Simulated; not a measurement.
# CH2AlFO: one molecule under many settings

How do the results and run time of CH2AlFO respond when the settings are drawn wide?

Program: an electronic-structure code, Gaussian basis. Level of theory: the settings change from run to run. These are calculated values, not measurements.

## (1) The relaxed structure

An earlier PBE0-D4/def2-TZVP relaxation fixed the geometry.

SMILES `O=[CH][AlH][F]`, 6 atoms, charge 0, spin multiplicity 1.

Atoms are counted from 1 here; the program's logs count them from 0.

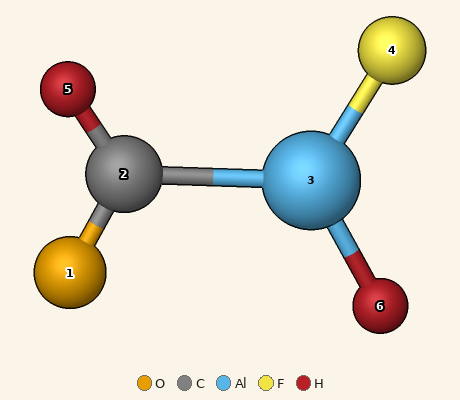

The structure; oxygen amber, carbon grey, aluminium blue, fluorine yellow, hydrogen red; atoms are numbered from 1 in the order of the file.

## (2) BLYP/aug-cc-pVDZ

Options: unrestricted orbitals, D3(BJ) dispersion, high accuracy, the search for lower states set to full.

File in.yaml:

```yaml
crystal:
  periodic: [false, false, false]
  atoms:
    - {symbol: O, position_ang: [-0.178606, 1.892492, -0.276571]}
    - {symbol: C, position_ang: [-0.146478, 0.771723, -0.734561]}
    - {symbol: Al, position_ang: [0.139032, -0.706243, 0.603300]}
    - {symbol: F, position_ang: [0.196012, -2.263575, 0.062592]}
    - {symbol: H, position_ang: [-0.274057, 0.641474, -1.836460]}
    - {symbol: H, position_ang: [0.306297, -0.399971, 2.135702]}
basis:
  gaussian: {orbitals: aug-cc-pVDZ}
magnetization: {spin_polarized: true, initial_magnetization: 0}
hamiltonian: {xc: {name: BLYP}, dispersion: d3bj}
accuracy: high
scf: {lower_state_search: full}
output: {forces: true}
```

Command:

```sh
$ dft run in.yaml --threads 2 --pin off --events-out ev --progress --plain --max-ram 4352MiB
```

Standard output:

```text
Functional definition: BLYP
  name "BLYP"
  cite "Becke, Phys. Rev. A 38, 3098 (1988) doi:10.1103/PhysRevA.38.3098"
  cite "Lee, Yang & Parr, Phys. Rev. B 37, 785 (1988) doi:10.1103/PhysRevB.37.785"
  parameter beta = 0.0042
  parameter a = 0.04918
  parameter b = 0.132
  parameter c = 0.2533
  parameter d = 0.349
  exchange = b88_x(beta = beta)
  correlation = lyp_c(a = a, b = b, c = c, d = d)
2256 factors; integrals over basis functions are off by at most 3.6e-9 eV
mean field evaluation 1: about -12422.8113 eV, gradient 4.5e1 eV
mean field evaluation 2: about -12422.8076 eV, gradient 4.5e1 eV
mean field evaluation 4: about -12426.6506 eV, gradient 3.3e1 eV
mean field evaluation 8: about -12431.2435 eV, gradient 3.9e-1 eV
mean field evaluation 16: about -12431.2430 eV, gradient 4.5e-6 eV
mean field evaluation 32: about -12411.4059 eV, gradient 3.5e1 eV
mean field -12431.24301971 eV, -456.8397547752 hartree, gradient 9.6e-8 eV, S^2 0.000000; 0 other end points of the search recorded, 0 dependent functions left out
the calculation of the forces begins
reference -12431.24308902 eV, -456.8397573224 hartree; 19, 19 occupied and 95, 95 virtual orbitals, 2256 factors
Total energy: -12431.42730295 eV, -456.8465270594 hartree
Atom 0 at    -0.178606     1.892492    -0.276571 Å, force    -0.054791     1.801584     0.710686 eV/Å
Atom 1 at    -0.146478     0.771723    -0.734561 Å, force     0.046708    -1.315699    -0.464429 eV/Å
Atom 2 at     0.139032    -0.706243     0.603300 Å, force    -0.008675     0.994755     0.565948 eV/Å
Atom 3 at     0.196012    -2.263575     0.062592 Å, force     0.052579    -1.403145    -0.476866 eV/Å
Atom 4 at    -0.274057     0.641474    -1.836460 Å, force    -0.054369    -0.114912    -0.507908 eV/Å
Atom 5 at     0.306297    -0.399971     2.135702 Å, force     0.018549     0.037418     0.172569 eV/Å
Dipole moment:    -0.001598    -0.103277    -0.077828 e Å
```

Run time: 12 s. Hardware: 2 threads of Arm Neoverse V1, shared host; peak memory 0.44 GiB.

Largest force 1.937 eV/Å, dipole 0.62 D, ⟨S²⟩ 0.000.

## (3) SPW92/def2-TZVPP

Set apart from the defaults: charge -1, multiplicity 2, high accuracy.

Edit in.yaml of step 2 so:

```diff
@@ -10,7 +10,6 @@
 basis:
-  gaussian: {orbitals: aug-cc-pVDZ}
-magnetization: {spin_polarized: true, initial_magnetization: 0}
-hamiltonian: {xc: {name: BLYP}, dispersion: d3bj}
+  gaussian: {orbitals: def2-TZVPP}
+total_charge: -1
+magnetization: {spin_polarized: true, initial_magnetization: 1}
+hamiltonian: {xc: {name: SPW92}}
 accuracy: high
-scf: {lower_state_search: full}
-output: {forces: true}
```

Same command.

Standard output:

```text
Functional definition: SPW92
  name "SPW92"
  cite "Dirac, Proc. Camb. Phil. Soc. 26, 376 (1930) doi:10.1017/S0305004100016108"
  cite "Slater, Phys. Rev. 81, 385 (1951) doi:10.1103/PhysRev.81.385"
  cite "Perdew & Wang, Phys. Rev. B 45, 13244 (1992) doi:10.1103/PhysRevB.45.13244"
  exchange = slater_x
  correlation = pw_c
2723 factors; integrals over basis functions are off by at most 4.7e-8 eV
mean field evaluation 1: about -12359.5089 eV, gradient 3.0e1 eV
mean field evaluation 2: about -12302.7120 eV, gradient 9.7e1 eV
mean field evaluation 4: about -12363.9562 eV, gradient 1.2e1 eV
mean field evaluation 8: about -12364.4046 eV, gradient 7.3e-1 eV
mean field evaluation 16: about -12364.4072 eV, gradient 1.2e-4 eV
mean field -12364.40717405 eV, -454.3835827502 hartree, gradient 6.3e-8 eV, S^2 0.751910; 0 other end points of the search recorded, 0 dependent functions left out
reference -12364.40717742 eV, -454.3835828741 hartree; 20, 19 occupied and 143, 144 virtual orbitals, 2723 factors
Total energy: -12364.40717742 eV, -454.3835828741 hartree
```

It took 6 s on 2 threads of Arm Neoverse V1, shared host; peak memory 0.58 GiB.

⟨S²⟩ 0.752.

## (4) wB97X-V/def2-TZVPD

This run has finite nuclei, relativity set to none, the search for lower states set to light.

Edit in.yaml of step 3 so:

```diff
@@ -10,6 +10,5 @@
 basis:
-  gaussian: {orbitals: def2-TZVPP}
-total_charge: -1
-magnetization: {spin_polarized: true, initial_magnetization: 1}
-hamiltonian: {xc: {name: SPW92}}
-accuracy: high
+  gaussian: {orbitals: def2-TZVPD, nuclear_model: gaussian}
+hamiltonian: {xc: {name: wB97X-V}, pseudopotentials: {relativity: none}}
+scf: {lower_state_search: light}
+output: {forces: true}
```

Launched as before.

Standard output, cut to the lines that bear on the results:

```text
Functional definition: wB97X-V
  name "wB97X-V"
  cite "Mardirossian & Head-Gordon, Phys. Chem. Chem. Phys. 16, 9904 (2014) doi:10.1039/C3CP54374A"
  cite "Becke, J. Chem. Phys. 107, 8554 (1997) doi:10.1063/1.475007"
  cite "Vydrov & Van Voorhis, J. Chem. Phys. 133, 244103 (2010) doi:10.1063/1.3521275"
[...]
      + integral(e_c_pw_opposite_spin*poly(b97_u_opposite, cos0, cos1)) + vv10(b, c)
930 factors; their error is unknown
302 factors; integrals over basis functions are off by at most 2.9e-5 eV
[...]
mean field -12431.04183161 eV, -456.8323612487 hartree, gradient 2.7e-5 eV, S^2 0.000000; 0 other end points of the search recorded, 0 dependent functions left out
[...]
reference -12431.04182885 eV, -456.8323611475 hartree; 19, 19 occupied and 159, 159 virtual orbitals, 930 factors
Total energy: -12431.04182885 eV, -456.8323611475 hartree
Atom 0 at    -0.178606     1.892492    -0.276571 Å, force    -0.013149     0.374783     0.133642 eV/Å
Atom 1 at    -0.146478     0.771723    -0.734561 Å, force     0.018121    -0.456796    -0.145131 eV/Å
Atom 2 at     0.139032    -0.706243     0.603300 Å, force     0.000049     0.182976     0.115430 eV/Å
Atom 3 at     0.196012    -2.263575     0.062592 Å, force     0.002527    -0.128833    -0.061607 eV/Å
Atom 4 at    -0.274057     0.641474    -1.836460 Å, force    -0.001282     0.040773     0.015367 eV/Å
Atom 5 at     0.306297    -0.399971     2.135702 Å, force    -0.006267    -0.012902    -0.057700 eV/Å
Dipole moment:     0.003837    -0.163518    -0.072729 e Å
```

Wall time 8.5 s (2 threads of Arm Neoverse V1, shared host); peak memory 0.45 GiB.

Largest force 0.480 eV/Å, dipole 0.86 D.

## (5) r2SCAN0/def2-SVP

This run has coordinates scaled by 1.12.

File in.yaml:

```yaml
crystal:
  periodic: [false, false, false]
  atoms:
    - {symbol: O, position_ang: [-0.200039, 2.119591, -0.309760]}
    - {symbol: C, position_ang: [-0.164055, 0.864330, -0.822709]}
    - {symbol: Al, position_ang: [0.155716, -0.790992, 0.675696]}
    - {symbol: F, position_ang: [0.219534, -2.535204, 0.070103]}
    - {symbol: H, position_ang: [-0.306943, 0.718451, -2.056835]}
    - {symbol: H, position_ang: [0.343052, -0.447968, 2.391986]}
basis:
  gaussian: {orbitals: def2-SVP}
hamiltonian: {xc: {name: r2SCAN0}}
output: {forces: true}
```

The command is unchanged.

Standard output, cut to the lines that bear on the results:

```text
Functional definition: r2SCAN0
  name "r2SCAN0"
  cite "Bursch, Neugebauer, Ehlert & Grimme, J. Chem. Phys. 156, 134105 (2022) doi:10.1063/5.0086040"
  cite "Furness, Kaplan, Ning, Perdew & Sun, J. Phys. Chem. Lett. 11, 8208 (2020) doi:10.1021/acs.jpclett.0c02405"
  cite "Furness, Kaplan, Ning, Perdew & Sun, J. Phys. Chem. Lett. 11, 9248 (2020) doi:10.1021/acs.jpclett.0c03077"
  parent r2scan
[...]
666 factors; integrals over basis functions are off by at most 1.5e-3 eV
[...]
mean field -12417.97186491 eV, -456.3520488319 hartree, gradient 2.2e-5 eV, S^2 0.000000; 0 other end points of the search recorded, 0 dependent functions left out
[...]
reference -12417.97187314 eV, -456.3520491342 hartree; 19, 19 occupied and 51, 51 virtual orbitals, 666 factors
Total energy: -12417.97187314 eV, -456.3520491342 hartree
Atom 0 at    -0.200039     2.119591    -0.309760 Å, force     0.233415    -8.264238    -3.405136 eV/Å
Atom 1 at    -0.164055     0.864330    -0.822709 Å, force    -0.252834     6.060391     1.845651 eV/Å
Atom 2 at     0.155716    -0.790992     0.675696 Å, force     0.029546    -1.456450    -0.698979 eV/Å
Atom 3 at     0.219534    -2.535204     0.070103 Å, force    -0.138538     3.655829     1.231600 eV/Å
Atom 4 at    -0.306943     0.718451    -2.056835 Å, force     0.342603     0.446304     3.020388 eV/Å
Atom 5 at     0.343052    -0.447968     2.391986 Å, force    -0.214192    -0.441836    -1.993525 eV/Å
Dipole moment:     0.009720    -0.157481    -0.021683 e Å
```

Run time: 1.9 s. Hardware: 2 threads of Arm Neoverse V1, shared host.

Largest force 8.941 eV/Å, dipole 0.76 D.

## (6) RPBE/6-31G

Set apart from the defaults: D3(BJ) dispersion, the search for lower states set to light.

File in.yaml:

```yaml
crystal:
  periodic: [false, false, false]
  atoms:
    - {symbol: O, position_ang: [-0.178606, 1.892492, -0.276571]}
    - {symbol: C, position_ang: [-0.146478, 0.771723, -0.734561]}
    - {symbol: Al, position_ang: [0.139032, -0.706243, 0.603300]}
    - {symbol: F, position_ang: [0.196012, -2.263575, 0.062592]}
    - {symbol: H, position_ang: [-0.274057, 0.641474, -1.836460]}
    - {symbol: H, position_ang: [0.306297, -0.399971, 2.135702]}
basis:
  gaussian: {orbitals: 6-31G}
hamiltonian: {xc: {name: RPBE}, dispersion: d3bj}
scf: {lower_state_search: light}
```

Launched as before.

Standard output:

```text
Functional definition: RPBE
  name "RPBE"
  cite "Hammer, Hansen & Nørskov, Phys. Rev. B 59, 7413 (1999) doi:10.1103/PhysRevB.59.7413"
  cite "Perdew, Burke & Ernzerhof, Phys. Rev. Lett. 77, 3865 (1996) doi:10.1103/PhysRevLett.77.3865"
  parameter kappa = 0.804
  parameter beta = 0.06672455060314922
  exchange = rpbe_x(kappa = kappa, mu = beta*pi^2/3)
  correlation = pbe_c(beta = beta)
482 factors; integrals over basis functions are off by at most 2.6e-4 eV
mean field evaluation 1: about -12421.8834 eV, gradient 5.4e1 eV
mean field evaluation 2: about -12366.2045 eV, gradient 1.4e2 eV
mean field evaluation 4: about -12427.3283 eV, gradient 7.1e0 eV
mean field evaluation 8: about -12427.4774 eV, gradient 3.5e-1 eV
mean field evaluation 16: about -12427.4777 eV, gradient 1.9e-5 eV
mean field -12427.47769177 eV, -456.7013815258 hartree, gradient 1.9e-5 eV, S^2 0.000000; 0 other end points of the search recorded, 0 dependent functions left out
reference -12427.47773485 eV, -456.7013831089 hartree; 19, 19 occupied and 25, 25 virtual orbitals, 482 factors
Total energy: -12428.03998684 eV, -456.7220454881 hartree
```

Run time: 0.55 s. Hardware: 2 threads of Arm Neoverse V1, shared host.

## (7) rPW86-PBE/def2-SVPD

Edit in.yaml of step 6 so:

```diff
@@ -10,4 +10,4 @@
 basis:
-  gaussian: {orbitals: 6-31G}
-hamiltonian: {xc: {name: RPBE}, dispersion: d3bj}
-scf: {lower_state_search: light}
+  gaussian: {orbitals: def2-SVPD}
+hamiltonian: {xc: {name: rPW86-PBE}}
+output: {forces: true}
```

Same command.

Standard output, cut to the lines that bear on the results:

```text
Functional definition: rPW86-PBE
  name "rPW86-PBE"
  cite "Murray, Lee & Langreth, J. Chem. Theory Comput. 5, 2754 (2009) doi:10.1021/ct900365q"
  cite "Perdew, Burke & Ernzerhof, Phys. Rev. Lett. 77, 3865 (1996) doi:10.1103/PhysRevLett.77.3865"
  parent pbe
[...]
896 factors; their error is unknown
[...]
mean field -12442.94715304 eV, -457.2698737416 hartree, gradient 1.0e-5 eV, S^2 0.000000; 0 other end points of the search recorded, 0 dependent functions left out
[...]
reference -12442.94727569 eV, -457.2698782491 hartree; 19, 19 occupied and 87, 87 virtual orbitals, 896 factors
Total energy: -12442.94727569 eV, -457.2698782491 hartree
Atom 0 at    -0.178606     1.892492    -0.276571 Å, force    -0.041845     1.392518     0.553282 eV/Å
Atom 1 at    -0.146478     0.771723    -0.734561 Å, force     0.046123    -1.009477    -0.273850 eV/Å
Atom 2 at     0.139032    -0.706243     0.603300 Å, force    -0.019991     1.094576     0.539226 eV/Å
Atom 3 at     0.196012    -2.263575     0.062592 Å, force     0.054408    -1.406610    -0.464438 eV/Å
Atom 4 at    -0.274057     0.641474    -1.836460 Å, force    -0.050229    -0.097625    -0.463825 eV/Å
Atom 5 at     0.306297    -0.399971     2.135702 Å, force     0.011534     0.026619     0.109606 eV/Å
Dipole moment:    -0.001838    -0.098513    -0.076682 e Å
```

Wall time 3.3 s (2 threads of Arm Neoverse V1, shared host).

Largest force 1.499 eV/Å, dipole 0.60 D.

## (8) B97M-V/6-31G

This run has relativity set to none, high accuracy.

Edit in.yaml of step 7 so:

```diff
@@ -10,4 +10,5 @@
 basis:
-  gaussian: {orbitals: def2-SVPD}
-hamiltonian: {xc: {name: rPW86-PBE}}
+  gaussian: {orbitals: 6-31G}
+hamiltonian: {xc: {name: B97M-V}, pseudopotentials: {relativity: none}}
+accuracy: high
 output: {forces: true}
```

Launched as before.

Standard output, cut to the lines that bear on the results:

```text
Functional definition: B97M-V
  name "B97M-V"
  cite "Mardirossian & Head-Gordon, J. Chem. Phys. 142, 074111 (2015) doi:10.1063/1.4907719"
  cite "Becke, J. Chem. Phys. 107, 8554 (1997) doi:10.1063/1.475007"
  cite "Vydrov & Van Voorhis, J. Chem. Phys. 133, 244103 (2010) doi:10.1063/1.3521275"
  # Of w^i u^j: cxij and so on, Table III.
[...]
  gx(w, u) = cx00 + cx01*u + cx02*u^2 + (cx10 + cx11*u)*w
  gss(w, u) = css00 + css02*u^2 + css10*w + (css32*w^3 + css42*w^4)*u^2
  gos(w, u) = cos00 + cos01*u + cos03*u^3 + cos10*w + cos32*w^3*u^2
[...]
      + integral(e_c_pw_mod_opposite_spin*gos(b97_w_opposite, b97_u_opposite)) + vv10(b, c)
993 factors; integrals over basis functions are off by at most 3.8e-9 eV
[...]
mean field -12425.36862550 eV, -456.6238747698 hartree, gradient 1.7e-8 eV, S^2 0.000000; 0 other end points of the search recorded, 0 dependent functions left out
[...]
reference -12425.36863193 eV, -456.6238750060 hartree; 19, 19 occupied and 25, 25 virtual orbitals, 993 factors
Total energy: -12425.36863193 eV, -456.6238750060 hartree
Atom 0 at    -0.178606     1.892492    -0.276571 Å, force    -0.078765     2.575490     1.012723 eV/Å
Atom 1 at    -0.146478     0.771723    -0.734561 Å, force     0.029189    -2.210586    -1.175120 eV/Å
Atom 2 at     0.139032    -0.706243     0.603300 Å, force    -0.050728     1.384333     0.478891 eV/Å
Atom 3 at     0.196012    -2.263575     0.062592 Å, force     0.061311    -1.620516    -0.546080 eV/Å
Atom 4 at    -0.274057     0.641474    -1.836460 Å, force     0.019809    -0.131536     0.073995 eV/Å
Atom 5 at     0.306297    -0.399971     2.135702 Å, force     0.019185     0.002816     0.155592 eV/Å
Dipole moment:    -0.001795    -0.076515    -0.062179 e Å
```

Run time: 23 s. Hardware: 2 threads of Arm Neoverse V1, shared host; peak memory 0.37 GiB.

Largest force 2.769 eV/Å, dipole 0.47 D.

## (9) wB97X-V/def2-TZVPD

This run has density fitting with cc-pVTZ-jkfit, a grid of angular degree 11, finite nuclei, relativity set to none, high accuracy.

Edit in.yaml of step 8 so:

```diff
@@ -10,4 +10,4 @@
 basis:
-  gaussian: {orbitals: 6-31G}
-hamiltonian: {xc: {name: B97M-V}, pseudopotentials: {relativity: none}}
+  gaussian: {orbitals: def2-TZVPD, fitting: {mean_field: cc-pVTZ-jkfit}, final_grid: {core_spheres: 5, valence_spheres: 4, degree: 11}, nuclear_model: gaussian}
+hamiltonian: {xc: {name: wB97X-V}, pseudopotentials: {relativity: none}}
 accuracy: high
```

The command is unchanged.

Standard output, cut to the lines that bear on the results:

```text
Functional definition: wB97X-V
  name "wB97X-V"
  cite "Mardirossian & Head-Gordon, Phys. Chem. Chem. Phys. 16, 9904 (2014) doi:10.1039/C3CP54374A"
  cite "Becke, J. Chem. Phys. 107, 8554 (1997) doi:10.1063/1.475007"
  cite "Vydrov & Van Voorhis, J. Chem. Phys. 133, 244103 (2010) doi:10.1063/1.3521275"
[...]
      + integral(e_c_pw_opposite_spin*poly(b97_u_opposite, cos0, cos1)) + vv10(b, c)
418 factors; integrals over basis functions are off by at most 8.4e-1 eV
418 factors; integrals over basis functions are off by at most 1.3e-3 eV
[...]
mean field -12431.04900723 eV, -456.8326249479 hartree, gradient 1.1e-8 eV, S^2 0.000000; 0 other end points of the search recorded, 0 dependent functions left out
[...]
reference -12431.04900698 eV, -456.8326249387 hartree; 19, 19 occupied and 159, 159 virtual orbitals, 418 factors
Total energy: -12431.04900698 eV, -456.8326249387 hartree
Atom 0 at    -0.178606     1.892492    -0.276571 Å, force     0.004584     0.256425     0.200558 eV/Å
Atom 1 at    -0.146478     0.771723    -0.734561 Å, force    -0.006829    -0.367185    -0.288350 eV/Å
Atom 2 at     0.139032    -0.706243     0.603300 Å, force     0.014925     0.205132     0.248271 eV/Å
Atom 3 at     0.196012    -2.263575     0.062592 Å, force    -0.002792    -0.126758    -0.102412 eV/Å
Atom 4 at    -0.274057     0.641474    -1.836460 Å, force    -0.001844     0.035084     0.007391 eV/Å
Atom 5 at     0.306297    -0.399971     2.135702 Å, force    -0.008044    -0.002698    -0.065458 eV/Å
Dipole moment:     0.003851    -0.163523    -0.072626 e Å
```

It took 23 s on 2 threads of Arm Neoverse V1, shared host; peak memory 0.3 GiB.

Largest force 0.467 eV/Å, dipole 0.86 D.

## (10) PBEsol/6-31++G**

This run has atoms shaken by 0.08 Å, the search for lower states set to light.

File in.yaml:

```yaml
crystal:
  periodic: [false, false, false]
  atoms:
    - {symbol: O, position_ang: [-0.242472, 1.977131, -0.125865]}
    - {symbol: C, position_ang: [-0.205350, 0.837885, -0.577175]}
    - {symbol: Al, position_ang: [0.160708, -0.684981, 0.576496]}
    - {symbol: F, position_ang: [0.087158, -2.339997, 0.006258]}
    - {symbol: H, position_ang: [-0.267251, 0.615339, -1.923352]}
    - {symbol: H, position_ang: [0.300758, -0.441289, 2.223877]}
basis:
  gaussian: {orbitals: "6-31++G**"}
hamiltonian: {xc: {name: PBEsol}}
scf: {lower_state_search: light}
output: {forces: true}
```

Same command.

Standard output, cut to the lines that bear on the results:

```text
Functional definition: PBEsol
  name "PBEsol"
  cite "Perdew et al., Phys. Rev. Lett. 100, 136406 (2008) doi:10.1103/PhysRevLett.100.136406"
  cite "Perdew, Burke & Ernzerhof, Phys. Rev. Lett. 77, 3865 (1996) doi:10.1103/PhysRevLett.77.3865"
  parent pbesol
[...]
847 factors; their error is unknown
[...]
mean field -12388.19227388 eV, -455.2576690467 hartree, gradient 1.5e-5 eV, S^2 0.000000; 0 other end points of the search recorded, 0 dependent functions left out
[...]
reference -12388.19234602 eV, -455.2576716978 hartree; 19, 19 occupied and 73, 73 virtual orbitals, 847 factors
Total energy: -12388.19234602 eV, -455.2576716978 hartree
Atom 0 at    -0.242472     1.977131    -0.125865 Å, force    -0.145409    -0.779613    -0.389786 eV/Å
Atom 1 at    -0.205350     0.837885    -0.577175 Å, force     0.174231     0.718855    -3.430049 eV/Å
Atom 2 at     0.160708    -0.684981     0.576496 Å, force    -0.163652    -2.120050     1.542891 eV/Å
Atom 3 at     0.087158    -2.339997     0.006258 Å, force     0.139583     1.581399     0.339357 eV/Å
Atom 4 at    -0.267251     0.615339    -1.923352 Å, force    -0.059394     0.766731     2.815319 eV/Å
Atom 5 at     0.300758    -0.441289     2.223877 Å, force     0.054643    -0.167323    -0.877731 eV/Å
Dipole moment:     0.102489    -0.003570    -0.030303 e Å
```

Wall time 1.2 s (2 threads of Arm Neoverse V1, shared host).

Largest force 3.509 eV/Å, dipole 0.51 D.

## (11) The runs in one table

| level | charge | multiplicity | geometry | functions | energy (eV) | time |
| --- | --- | --- | --- | --- | --- | --- |
| BLYP/aug-cc-pVDZ | 0 | 1 | relaxed | 114 | -12431.427 | 12 s |
| SPW92/def2-TZVPP | -1 | 2 | relaxed | 163 | -12364.407 | 6 s |
| wB97X-V/def2-TZVPD | 0 | 1 | relaxed | 178 | -12431.042 | 8.5 s |
| r2SCAN0/def2-SVP | 0 | 1 | scaled | 70 | -12417.972 | 1.9 s |
| RPBE/6-31G | 0 | 1 | relaxed | 44 | -12428.040 | 0.55 s |
| rPW86-PBE/def2-SVPD | 0 | 1 | relaxed | 106 | -12442.947 | 3.3 s |
| B97M-V/6-31G | 0 | 1 | relaxed | 44 | -12425.369 | 23 s |
| wB97X-V/def2-TZVPD | 0 | 1 | relaxed | 178 | -12431.049 | 23 s |
| PBEsol/6-31++G** | 0 | 1 | shaken | 92 | -12388.192 | 1.2 s |

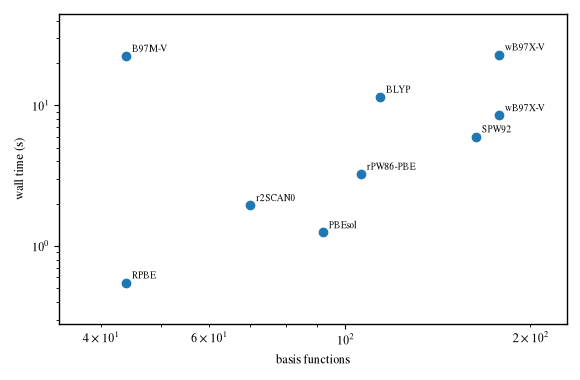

Wall time against the number of basis functions (shared host).

## (12) Results

| quantity | value |
| --- | --- |
| runs | 9 |
| quickest | RPBE/6-31G, 0.55 s |
| slowest | wB97X-V/def2-TZVPD, 23 s |
| spread of total energies, same state and geometry | 17.6 eV |
| dipole, same state and geometry | 0.47 to 0.86 D |

What this shows: Run time spans a factor of 42, from RPBE/6-31G to wB97X-V/def2-TZVPD. The totals spread over 18 eV; they can't be compared across methods or bases. At the PBE0-D4/def2-TZVP geometry and in the same state, other levels leave forces up to 2.77 eV/Å (B97M-V/6-31G), against 8.9 eV/Å where the atoms were moved. The dipole changes by 82 % between the lowest and highest value.
